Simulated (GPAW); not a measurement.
# X-ray absorption near the Ge K edge of GeS

GeS, orthorhombic, space group Pnma (No. 62), a = 10.481 Å, b = 3.646 Å and c = 4.299 Å. The nearest neighbours of the Ge atom in question are three S at 2.44 Å. The Ge K edge was computed with PBE in GPAW, from dipole transitions into the empty bands. One of the 16 atoms of the repeated cell carries a full core hole. Each line is drawn as a Gaussian of 1.96 eV full width that widens to 3.5 eV at 25 eV.

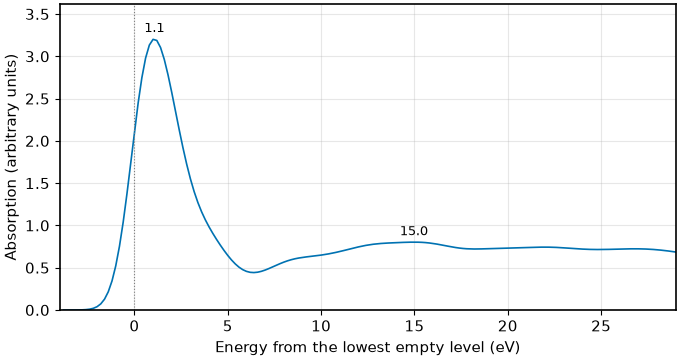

The strongest maximum lies 1.1 eV above the lowest empty level, with another at 15.0 eV. It climbs through half its greatest height at −0.3 eV. The holes repeat every 5.6 Å, close enough that they may still act on each other.

What the underlying runs cost (GPAW, PBE, GeS, cutoff 430 eV), all on 4 MPI ranks of Arm Neoverse V1, shared host:

| run | atoms | k-mesh | spectrum's k-mesh | empty bands | core hole | wall time |
| --- | --- | --- | --- | --- | --- | --- |
| SCF | 8 | 3×7×6 | – | – | – | 35 s |
| core-level spectrum | 16 | 3×3×2 | 5×5×3 | 198 | FCH | 7.6 min |
